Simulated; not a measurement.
**Sb_C in SiC (F-43m), charge 0**

Wanted: the geometry of Sb_C at charge 0 in SiC (F-43m), and the states that it brings. We take a cell of 54 host atoms with 1 C taken out and 1 Sb put in.

Calculated with an electronic-structure code; plane-wave PAW DFT, r2SCAN; relaxation and single points of a defect supercell.

### Step 1. Starting point

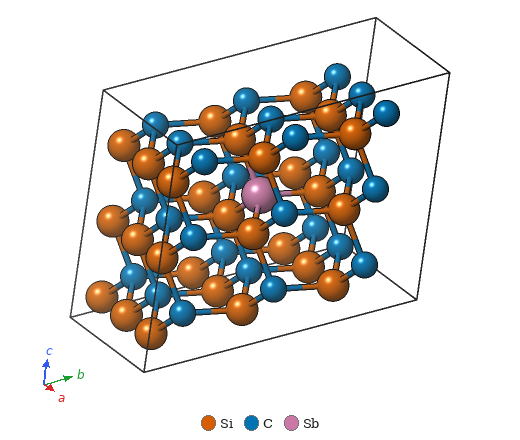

The cell as given, slightly off an axis (silicon orange, carbon blue, antimony pink).

The cell holds 54 atoms: 27 Si, 26 C and 1 Sb. Its edges and angles: a = 9.242 Å, b = 9.242 Å, c = 9.242 Å, α = 60.0°, β = 60.0°, γ = 60.0°. It derives from SiC (space group F-43m). Nearest the centre at fractional (0.417, 0.417, 0.417): Sb28 at 0.00 Å, Si29 at 1.89 Å, Si33 at 1.89 Å, Si45 at 1.89 Å, Si27 at 1.89 Å, C46 at 3.08 Å, C34 at 3.08 Å, C16 at 3.08 Å.

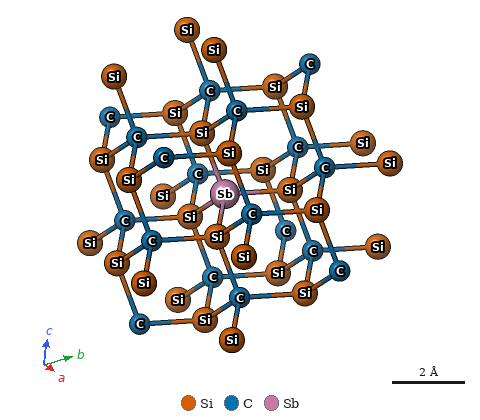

The atoms within 5 Å of the centre.

As a file:

```xyz
54
Lattice="0.0000 6.5349 6.5349 6.5349 0.0000 6.5349 6.5349 6.5349 0.0000" Properties=species:S:1:pos:R:3 pbc="T T T"
Si    0.0000    0.0000    0.0000
C     1.0891    1.0891    1.0891
Si    2.1783    2.1783    0.0000
C     3.2674    3.2674    1.0891
Si    4.3566    4.3566    0.0000
C     5.4457    5.4457    1.0891
Si    2.1783    0.0000    2.1783
C     3.2674    1.0891    3.2674
Si    4.3566    2.1783    2.1783
C     5.4457    3.2674    3.2674
Si    6.5349    4.3566    2.1783
C     7.6240    5.4457    3.2674
Si    4.3566    0.0000    4.3566
C     5.4457    1.0891    5.4457
Si    6.5349    2.1783    4.3566
C     7.6240    3.2674    5.4457
Si    8.7132    4.3566    4.3566
C     9.8023    5.4457    5.4457
Si    0.0000    2.1783    2.1783
C     1.0891    3.2674    3.2674
Si    2.1783    4.3566    2.1783
C     3.2674    5.4457    3.2674
Si    4.3566    6.5349    2.1783
C     5.4457    7.6240    3.2674
Si    2.1783    2.1783    4.3566
C     3.2674    3.2674    5.4457
Si    4.3566    4.3566    4.3566
Sb    5.4457    5.4457    5.4457
Si    6.5349    6.5349    4.3566
C     7.6240    7.6240    5.4457
Si    4.3566    2.1783    6.5349
C     5.4457    3.2674    7.6240
Si    6.5349    4.3566    6.5349
C     7.6240    5.4457    7.6240
Si    8.7132    6.5349    6.5349
C     9.8023    7.6240    7.6240
Si    0.0000    4.3566    4.3566
C     1.0891    5.4457    5.4457
Si    2.1783    6.5349    4.3566
C     3.2674    7.6240    5.4457
Si    4.3566    8.7132    4.3566
C     5.4457    9.8023    5.4457
Si    2.1783    4.3566    6.5349
C     3.2674    5.4457    7.6240
Si    4.3566    6.5349    6.5349
C     5.4457    7.6240    7.6240
Si    6.5349    8.7132    6.5349
C     7.6240    9.8023    7.6240
Si    4.3566    4.3566    8.7132
C     5.4457    5.4457    9.8023
Si    6.5349    6.5349    8.7132
C     7.6240    7.6240    9.8023
Si    8.7132    8.7132    8.7132
C     9.8023    9.8023    9.8023
```

Screening for the image-charge correction: ε∞ = 7.06, ε0 = 10.43, computed on the host (DFPT, PBEsol, on the r2SCAN cell), and a cell off the functional's own equilibrium shifts the ionic part.

The cell's shortest repeat is 9.2 Å.

The run is spin-polarised, with the moment locked to 1 μB.

### Step 2. Relaxing the atoms, r2SCAN

Random displacements of about 0.05 Å break the site symmetry at the start, so that the relaxation can reach a distorted minimum if there is one. Forces are taken on a 2×2×2 shifted mesh. The electron count is odd, so at least one spin is unpaired; this run locks the moment at 1 μB.

Contents of q0_M1.relax/input.yaml:

```yaml
crystal:
  lattice:
    - [0.0, 2.17829624, 2.17829624]
    - [2.17829624, 0.0, 2.17829624]
    - [2.17829624, 2.17829624, 0.0]
  atoms:
    - { symbol: Si, position: [0.0, 0.0, 0.0] }
    - { symbol: C, position: [0.25, 0.25, 0.25] }
  supercell: [3, 3, 3]
  defects: [{ substitution: { at: 27, symbol: Sb } }]
basis:
  ecutwfc: 500
  xc_grid: 2
hamiltonian:
  xc: r2scan
  pseudopotentials: { kind: paw, paw: { folder: soft_1 } }
kpoints:
  mp_grid: { grid: [2, 2, 2], shift: [0.5, 0.5, 0.5] }
magnetization:
  spin_polarized: true
  initial_magnetization: 1
  spin_locking: { lock_magnetization: hard }
scf:
  occupations: { method: fixed }
  max_iter: 80
output:
  forces: true
  charged_corrections: { epsilon: 7.06, static_epsilon: 10.43 }
relax:
  f_tol: 0.02
  max_steps: 80
  random_displacement: { amplitude: 0.05, seed: 2904 }
checkpoint:
  write: "../q0_M1.relax.run"
  compress: false
  write_wavefunctions: true
  write_every: 100000
```

Started as:

```bash
$ dft run input.yaml --threads 4 --pin off --max-ram 7536MiB --backend cpu --events-out ev --progress --plain --runs-dir out
```

Numbers of over 12 decimals in the logs are rounded to 6 here.

Log:

```text
[... repeated set-up lines and file paths are left out, and long positions are rounded to six places ...]
Warning: This run holds its total moment fixed (magnetization.spin_locking.lock_magnetization: hard) and mixes its density by anderson or broyden (scf.mixing.algorithm, typed or taken by auto). [...]
Engine: dft, x86_64-unknown-linux-gnu
Pseudopotentials: kind: paw
Pseudopotential: Si, paw, valence charge 4, recommended cutoff 500 eV (meta_gga), soft_1/Si.paw
Pseudopotential: C, paw, valence charge 4, recommended cutoff 500 eV (meta_gga), soft_1/C.paw
Pseudopotential: Sb, paw, valence charge 15, recommended cutoff 500 eV (meta_gga), soft_1/Sb.paw
Functional definition: r2SCAN
  parameter k0 = 0.174
  parameter k1 = 0.065
  parameter a1 = 4.9479
  exchange = r2scan_x(k0 = k0, k1 = k1, a1 = a1)
  correlation = r2scan_c
Crystal: 54 atoms, lattice volume = 558.142 Å³
Basis set: ecut = 500 eV, 14163 PW (Γ), exchange–correlation on 144×144×144 points (8 copies of the dense FFT grid, shifted against one another)
Bands: 168, of which v1, the nominal top of the filled ones, is band 114 counted from 1 (113 counted from 0)
Symmetry: 1 space group operations
k-points: 4 of 8 (time reversal used)
Non-local potential: Si, projectors of the file, l = 0: 2, l = 1: 2, l = 2: 1
Non-local potential: C, projectors of the file, l = 0: 2, l = 1: 2, l = 2: 1
Non-local potential: Sb, projectors of the file, l = 0: 2, l = 1: 2, l = 2: 2, l = 3: 1
PAW form: soft (Blöchl's): semilocal exchange-correlation on the pseudo side does not see the compensation charge
PAW frozen core: Si, regenerated for the run's functional (the file was generated under x = pbe(κ = 0.804, μ = 0.219515), c = pbe(β = 0.066725))
PAW frozen core: C, regenerated for the run's functional (the file was generated under x = pbe(κ = 0.804, μ = 0.219515), c = pbe(β = 0.066725))
PAW frozen core: Sb, regenerated for the run's functional (the file was generated under x = pbe(κ = 0.804, μ = 0.219515), c = pbe(β = 0.066725))
PAW one-centre angular grid: Si, 302 points (default); XC on 160 Gauss nodes
PAW one-centre angular grid: C, 302 points (default); XC on 219 of its mesh's 2255 points in the sphere
PAW one-centre angular grid: Sb, 590 points (default); XC on 160 Gauss nodes
Initial density: superposition of atomic densities (chi_scale 0.1, normalization cell)
Starting moments: Σ|m| = 1 μB on 54 of 54 sites
Initial wavefunctions: pseudopotential atomic-orbital guess
Functional: x = r2scan, c = r2scan; τ floored in thin density (d = 2e-4 eV/Å³)
SCF iter   1: F=—  HF=-30322.456265 eV  |F-HF|=—  |Δ(HF+E_count)|=         —  Δρ=7.20e-2 (↑7.08e-2 ↓7.20e-2)  dr2=1.42e2  dr2_τ=3.70e0  dr2_m=5.94e-3  M=1.000 μB ∫|m|=1.000 μB  β_m=1.20  ethr=3.10e-3  ⟨swp⟩=5.0  Hψ=4688  notcnv=0  defer=406
preconditioner: auto → Resta (q_TF=auto, 2.348 Å⁻¹)  ε∞=3.9  [insulator: Δε(μ)=0.139 eV  Ē_g=13.682 eV  n_scr=112 (ndim 8)  ℏωp=23.2 eV  f_vac=0.000  ε∞_Penn≈3.9]
spin=Collinear: Resta preconditioning applied to the charge; magnetization (m = ρ↑ − ρ↓) channel mixes plain (no charge-response kernel on spin).
SCF iter   2: F=—  HF=-30295.403447 eV  |F-HF|=—  |Δ(HF+E_count)|=    2.71e1  Δρ=4.17e-2 (↑4.16e-2 ↓4.17e-2)  dr2=4.62e1  dr2_τ=1.93e-1  dr2_m=1.68e-4  M=1.000 μB ∫|m|=1.025 μB  β_m=1.20  ethr=3.10e-3  ⟨swp⟩=3.0  Hψ=2348  notcnv=0  defer=411  κ⁻¹=1.0e0(r=1)
SCF iter   3: F=—  HF=-30286.881472 eV  |F-HF|=—  |Δ(HF+E_count)|=    8.52e0  Δρ=1.60e-2 (↑1.60e-2 ↓1.59e-2)  dr2=3.96e0  dr2_τ=1.77e-2  dr2_m=8.66e-5  M=1.000 μB ∫|m|=1.065 μB  β_m=1.20  ethr=3.10e-3  ⟨swp⟩=3.0  Hψ=2109  notcnv=0  defer=415  κ⁻¹=6.1e-2(r=2)
SCF iter   4: F=—  HF=-30287.256632 eV  |F-HF|=—  |Δ(HF+E_count)|=   3.75e-1  Δρ=1.05e-2 (↑1.05e-2 ↓1.05e-2)  dr2=1.43e0  dr2_τ=7.41e-3  dr2_m=2.86e-5  M=1.000 μB ∫|m|=1.060 μB  β_m=1.20  ethr=1.74e-3  ⟨swp⟩=2.9  Hψ=2059  notcnv=0  defer=420  κ⁻¹=3.6e-3(r=3)
SCF iter   5: F=—  HF=-30287.491773 eV  |F-HF|=—  |Δ(HF+E_count)|=   2.35e-1  Δρ=1.24e-3 (↑1.24e-3 ↓1.24e-3)  dr2=2.76e-2  dr2_τ=4.33e-4  dr2_m=1.02e-4  M=1.000 μB ∫|m|=1.049 μB  β_m=1.20  ethr=6.31e-4  ⟨swp⟩=3.2  Hψ=1857  notcnv=0  defer=418  κ⁻¹=6.8e-5(r=4)
SCF iter   6: F=—  HF=-30287.490257 eV  |F-HF|=—  |Δ(HF+E_count)|=   1.52e-3  Δρ=7.72e-4 (↑7.71e-4 ↓7.72e-4)  dr2=1.08e-2  dr2_τ=5.52e-5  dr2_m=6.28e-6  M=1.000 μB ∫|m|=1.050 μB  β_m=1.20  ethr=1.22e-5  ⟨swp⟩=2.8  Hψ=1704  notcnv=0  defer=420  κ⁻¹=6.3e-5(r=5)
SCF iter   7: F=—  HF=-30287.491891 eV  |F-HF|=—  |Δ(HF+E_count)|=   1.63e-3  Δρ=2.84e-4 (↑2.84e-4 ↓2.76e-4)  dr2=1.35e-3  dr2_τ=6.83e-6  dr2_m=5.29e-6  M=1.000 μB ∫|m|=1.051 μB  β_m=1.20  ethr=4.74e-6  ⟨swp⟩=3.0  Hψ=1898  notcnv=0  defer=420  κ⁻¹=3.7e-6(r=6)
SCF iter   8: F=—  HF=-30287.491791 eV  |F-HF|=—  |Δ(HF+E_count)|=   9.99e-5  Δρ=1.95e-4 (↑1.86e-4 ↓1.95e-4)  dr2=5.77e-4  dr2_τ=2.81e-6  dr2_m=2.98e-6  M=1.000 μB ∫|m|=1.050 μB  β_m=1.20  ethr=5.96e-7  ⟨swp⟩=1.4  Hψ=1347  notcnv=0  defer=420  κ⁻¹=2.5e-6(r=7)
SCF iter   9: F=—  HF=-30287.491997 eV  |F-HF|=—  |Δ(HF+E_count)|=   2.06e-4  Δρ=3.81e-5 (↑3.08e-5 ↓3.81e-5)  dr2=2.05e-5  dr2_τ=1.28e-7  dr2_m=4.96e-7  M=1.000 μB ∫|m|=1.050 μB  β_m=1.20  ethr=2.54e-7  ⟨swp⟩=2.0  Hψ=1860  notcnv=0  defer=420  κ⁻¹=2.1e-7(r=8)
SCF iter  10: F=—  HF=-30287.492000 eV  |F-HF|=—  |Δ(HF+E_count)|=   2.85e-6  Δρ=2.11e-5 (↑2.11e-5 ↓2.04e-5)  dr2=7.19e-6  dr2_τ=3.67e-8  dr2_m=3.05e-8  M=1.000 μB ∫|m|=1.050 μB  β_m=1.20  ethr=4.41e-9  ⟨swp⟩=4.0  Hψ=3949  notcnv=0  κ⁻¹=8.1e-8(r=8)
SCF iter  11: F=-30287.491996 eV  HF=-30287.491996 eV  |F-HF|=3.64e-8  |Δ(HF+E_count)|=   3.79e-6  Δρ=8.22e-6 (↑7.71e-6 ↓8.22e-6)  dr2=8.87e-7  dr2_τ=6.32e-9  dr2_m=1.56e-8  M=1.000 μB ∫|m|=1.050 μB  ethr=3.17e-9  ⟨swp⟩=4.0  Hψ=3524  notcnv=0
SCF 1 converged in 11 iterations: F = -30287.491996 eV  dr2 = 8.87e-7
  greatest PAW one-centre occupation: 0.996 electrons in one spin orbital (limit 2), on the Sb atom at site 27 (counted from 0), in its partial waves of l = 2
relax step   1: F+E_penalty+E_count = -30287.49199620 eV  Δ(F+E_penalty+E_count) = +0.000e0 eV  max|allowed force component| = 1.763e1 eV/Å  Δτ_max = 0.0000 Å  (11 SCF iters, dr2 threshold 1.00e-5 eV, accepted)
[... the SCF cycles and remarks between the steps are left out from here to the last step ...]
relax step   2: F+E_penalty+E_count = -30299.36945795 eV  Δ(F+E_penalty+E_count) = -1.188e1 eV  max|allowed force component| = 7.243e0 eV/Å  Δτ_max = 0.1949 Å  (8 SCF iters, dr2 threshold 1.00e-4 eV, accepted)
relax step   3: F+E_penalty+E_count = -30304.54290350 eV  Δ(F+E_penalty+E_count) = -5.173e0 eV  max|allowed force component| = 1.293e0 eV/Å  Δτ_max = 0.2000 Å  (8 SCF iters, dr2 threshold 1.00e-4 eV, accepted)
relax step   4: F+E_penalty+E_count = -30304.53558217 eV  Δ(F+E_penalty+E_count) = +7.321e-3 eV  max|allowed force component| = 1.399e0 eV/Å  Δτ_max = 0.2000 Å  (8 SCF iters, dr2 threshold 1.00e-4 eV, rejected (line search))
relax step   5: F+E_penalty+E_count = -30304.82491920 eV  Δ(F+E_penalty+E_count) = -2.820e-1 eV  max|allowed force component| = 5.873e-2 eV/Å  Δτ_max = 0.0602 Å  (13 SCF iters, accepted)
SCF iter   1: F=—  HF=-30304.826507 eV  |F-HF|=—  |Δ(HF+E_count)|=         —  Δρ=1.87e-4 (↑1.84e-4 ↓1.87e-4)  dr2=9.57e-4  dr2_τ=1.72e-4  dr2_m=2.15e-6  M=1.000 μB ∫|m|=1.063 μB  β_m=1.20  ethr=2.51e-6  ⟨swp⟩=5.0  Hψ=2658  notcnv=0  defer=419
SCF iter   2: F=—  HF=-30304.826525 eV  |F-HF|=—  |Δ(HF+E_count)|=   1.83e-5  Δρ=1.35e-4 (↑1.35e-4 ↓1.34e-4)  dr2=4.58e-4  dr2_τ=3.87e-7  dr2_m=2.14e-7  M=1.000 μB ∫|m|=1.063 μB  β_m=1.20  ethr=4.22e-7  ⟨swp⟩=2.6  Hψ=1953  notcnv=0  defer=419  κ⁻¹=1.0e0(r=1)
SCF iter   3: F=—  HF=-30304.826419 eV  |F-HF|=—  |Δ(HF+E_count)|=   1.07e-4  Δρ=6.22e-5 (↑6.17e-5 ↓6.22e-5)  dr2=8.23e-5  dr2_τ=1.55e-7  dr2_m=1.90e-8  M=1.000 μB ∫|m|=1.063 μB  β_m=1.20  ethr=2.02e-7  ⟨swp⟩=2.5  Hψ=1658  notcnv=0  defer=405  κ⁻¹=2.3e-1(r=2)
SCF iter   4: F=—  HF=-30304.826198 eV  |F-HF|=—  |Δ(HF+E_count)|=   2.21e-4  Δρ=2.38e-5 (↑2.31e-5 ↓2.38e-5)  dr2=1.23e-5  dr2_τ=3.12e-8  dr2_m=1.78e-8  M=1.000 μB ∫|m|=1.063 μB  β_m=1.20  ethr=3.62e-8  ⟨swp⟩=2.0  Hψ=1580  notcnv=0  defer=392  κ⁻¹=6.4e-3(r=3)
SCF iter   5: F=—  HF=-30304.826200 eV  |F-HF|=—  |Δ(HF+E_count)|=   1.79e-6  Δρ=8.46e-6 (↑8.46e-6 ↓8.02e-6)  dr2=1.05e-6  dr2_τ=4.74e-9  dr2_m=1.31e-8  M=1.000 μB ∫|m|=1.063 μB  β_m=1.20  ethr=5.44e-9  ⟨swp⟩=2.0  Hψ=1663  notcnv=0  defer=392  κ⁻¹=5.0e-4(r=4)
SCF iter   6: F=—  HF=-30304.826200 eV  |F-HF|=—  |Δ(HF+E_count)|=   4.85e-7  Δρ=4.12e-6 (↑3.91e-6 ↓4.12e-6)  dr2=2.62e-7  dr2_τ=1.20e-9  dr2_m=1.94e-9  M=1.000 μB ∫|m|=1.063 μB  β_m=1.20  ethr=4.61e-10  ⟨swp⟩=2.1  Hψ=1739  notcnv=0  defer=392  κ⁻¹=2.3e-4(r=5)
SCF iter   7: F=—  HF=-30304.826200 eV  |F-HF|=—  |Δ(HF+E_count)|=   1.03e-7  Δρ=1.55e-6 (↑1.43e-6 ↓1.55e-6)  dr2=4.19e-8  dr2_τ=1.66e-10  dr2_m=4.06e-10  M=1.000 μB ∫|m|=1.063 μB  β_m=1.20  ethr=4.41e-11  ⟨swp⟩=4.5  Hψ=4061  notcnv=0  κ⁻¹=5.1e-5(r=6)
SCF iter   8: F=-30304.826200 eV  HF=-30304.826200 eV  |F-HF|=2.80e-9  |Δ(HF+E_count)|=   1.92e-8  Δρ=6.70e-7 (↑6.70e-7 ↓6.02e-7)  dr2=7.38e-9  dr2_τ=2.90e-11  dr2_m=1.20e-10  M=1.000 μB ∫|m|=1.063 μB  ethr=1.85e-11  ⟨swp⟩=3.5  Hψ=3048  notcnv=0
SCF 6 converged in 8 iterations: F = -30304.826200 eV  dr2 = 7.38e-9
relax step   6: F+E_penalty+E_count = -30304.82620035 eV  Δ(F+E_penalty+E_count) = -1.281e-3 eV  max|allowed force component| = 1.625e-2 eV/Å  Δτ_max = 0.0049 Å  (8 SCF iters, accepted)
NSCF: frozen V_eff on 4 k-points
the band table was solved once a step of the walk had ended and its energy, with any forces and stress, was formed, with the checks that follow a solve (7796 applications of the Hamiltonian). They found nothing against the state; [...]
iter 1 solved again at ethr=3.24e-12 eV; its pass at ethr=3.10e-3 eV (dr2=7.35e-9 eV) is discarded
SCF iter   1: F=—  HF=-30304.826200 eV  |F-HF|=—  |Δ(HF+E_count)|=         —  Δρ=6.70e-7 (↑6.70e-7 ↓6.02e-7)  dr2=7.34e-9  dr2_τ=2.89e-11  dr2_m=1.20e-10  M=1.000 μB ∫|m|=1.063 μB  β_m=1.20  ethr=3.24e-12  ⟨swp⟩=2.0  Hψ=4594  notcnv=0
SCF iter   2: F=-30304.826200 eV  HF=-30304.826200 eV  |F-HF|=2.01e-9  |Δ(HF+E_count)|=   2.03e-9  Δρ=4.81e-7 (↑4.81e-7 ↓4.66e-7)  dr2=4.19e-9  dr2_τ=1.38e-11  dr2_m=4.42e-12  M=1.000 μB ∫|m|=1.063 μB  ethr=3.23e-12  ⟨swp⟩=2.5  Hψ=2288  notcnv=0
SCF 7 converged in 2 iterations: F = -30304.826200 eV  dr2 = 4.19e-9
NSCF: frozen V_eff on 4 k-points
the band table was solved once a step of the walk had ended and its energy, with any forces and stress, was formed, with the checks that follow a solve (4987 applications of the Hamiltonian). They found nothing against the state; [...]
SCF converged after 2 iterations
Stability not checked: this state was not tested for a lower state beside it, because the mixer in use, unlike msr1, does not test its closes by its own steps (another_mixer; see scf.mixing.algorithm and scf.lower_state_search)
Magnetization: 1.0000 μB (114.0000 up, 113.0000 down)
Absolute magnetization: 1.0645 μB (∫|ρ↑−ρ↓|, with the PAW one-centre terms)
Spin contamination: 0.0030 ħ² per cell (⟨S²⟩ above its minimum at these occupations)
Per-site moments (μB) at R_I (Å): [(0.00347068, 0.777875), (0.00535948, 0.778627), (0.00410203, 0.758726), [... 51 left out ...]
Free energy (F): -30304.826200 eV
Harris-Foulkes:  -30304.826200 eV  (|F-HF|=2.01e-9)
Internal energy: -30304.826200 eV  (E = F + TS)
E sigma→0 (E₀):  -30304.826200 eV
Fermi energy:    12.023772 (↑ 12.089183, ↓ 10.483727) eV
--- Per-component energies (eV) ---
  E_band       = 620.878896
  E_kinetic    = 3730.411715
  E_local      = -4221.315957  (includes V_loc(G=0)·N_el)
  E_nonlocal   = 1567.966459
  E_hartree    = 1625.059945
  E_xc         = -2796.972197
  E_vxc        = -3232.230720  (∫ρ·V_xc dr)
  E_paw        = -21210.216730  (= ΣΔE_a)
  E_vpaw       = -625.349657  (= ΣTr[D̂ρ^β])
  E_aug_tail   = 0.000420  (compensation charges beyond the density's cutoff)
  E_vtau       = 151.276184  (kinetic-family band-sum trace: ∫τ·v_τ [+ j·A + Jᵃ·Aᵃ] dr)
  E_ewald      = -8997.558097
  E_core_change = -2.201758  (= ΣΔE_core)
  E_smearing   = -0.000000  (= −TS)
  E_closure    = -0.000000  (closes the sum)
  Σ components = -30304.826200   (vs F -30304.826200, Δ=0.00e0)
--- Forces (eV/Å), atoms counted from 1 ---
  atom   1  Si    -0.00496958    -0.00430398    -0.00690365
  atom   2  C     -0.00153674    -0.00289158    -0.00423659
  [... 9 atoms left out ...]
  atom  12  C     -0.00111622     0.00227188    -0.00119267
  [... 3 atoms left out ...]
  atom  16  C     -0.00378976    -0.00086071    -0.00077179
  [... 10 atoms left out ...]
  atom  27  Si    -0.00252456    -0.00608732    -0.00629832
  atom  28  Sb     0.00386250     0.00483835     0.00152424
  atom  29  Si    -0.00610574    -0.00306568     0.01629211
  atom  30  C     -0.00405233    -0.00678832    -0.00200701
  [... 2 atoms left out ...]
  atom  33  Si     0.00763692     0.01519155    -0.00310959
  atom  34  C     -0.00271401    -0.00605329    -0.00431623
  [... 10 atoms left out ...]
  atom  45  Si     0.00731227    -0.00780495    -0.00359929
  atom  46  C      0.00540071    -0.00347048    -0.00161632
  [... 8 atoms left out ...]
  max |Σ_I F_I| component: 3.41e-3 eV/Å
--- Band table (eV; the first three rows and the last of 8) ---
  k-point 0 ↑: bands = ["-18.0881", "-18.0880", "-18.0855", "-17.9982", [... 160 left out ...] "18.6013", "18.6109", "18.8543", "18.8546"]
  k-point 1 ↑: bands = ["-18.0881", "-18.0880", "-18.0855", "-17.9982", [... 160 left out ...] "18.5743", "18.6472", "18.6726", "18.7417"]
  [... further k-points left out ...]
--- Relaxed structure (6 steps of the walk, 5 accepted, 0 SCFs on fresh bases) ---
  F+E_penalty+E_count = -30304.82620035 eV   max|allowed force component| = 1.625e-2 eV/Å
  atoms:
    - { symbol: Si, position: [0.000477, -0.000868, 0.000261] }
    - { symbol: C, position: [0.083872, 0.082522, 0.083625] }
    [... 9 atoms left out ...]
    - { symbol: C, position: [0.076441, 0.416664, 0.756196] }
    [... 3 atoms left out ...]
    - { symbol: C, position: [0.076470, 0.755082, 0.417757] }
    [... 10 atoms left out ...]
    - { symbol: Si, position: [0.315521, 0.314142, 0.315293] }
    - { symbol: Sb, position: [0.416468, 0.415089, 0.416281] }
    - { symbol: Si, position: [0.316634, 0.315316, 0.718680] }
    - { symbol: C, position: [0.418004, 0.416635, 0.756184] }
    [... 2 atoms left out ...]
    - { symbol: Si, position: [0.316706, 0.717460, 0.316370] }
    - { symbol: C, position: [0.418016, 0.755006, 0.417741] }
    [... 10 atoms left out ...]
    - { symbol: Si, position: [0.718853, 0.315303, 0.316459] }
    - { symbol: C, position: [0.756397, 0.416615, 0.417750] }
    [... 8 atoms left out ...]
```

It took 7.5 min on 4 threads of Intel Xeon Platinum 8259CL at 2.50GHz (Skylake/Cascade Lake), shared host; peak memory 3.4 GiB; 28 min of CPU time.

(Part 1 of 2 ends here.)

[Logs are printed without paths, hosts, clocks, repeated set-up lines and the standing remarks that a program may print on its own settings, such as how far it seeks lower states.]

[Hosts, paths, dates, database ids (printed as entryN), source tags and the programs' standing remarks are cut or masked in the printed files.]

[A defect's name tells the site on which it was built; relaxed atoms can leave that site.]

[For some hosts the program warned that the k-mesh of the response run may be too coarse for force constants and the static dielectric constant; such warnings are not shown here.]
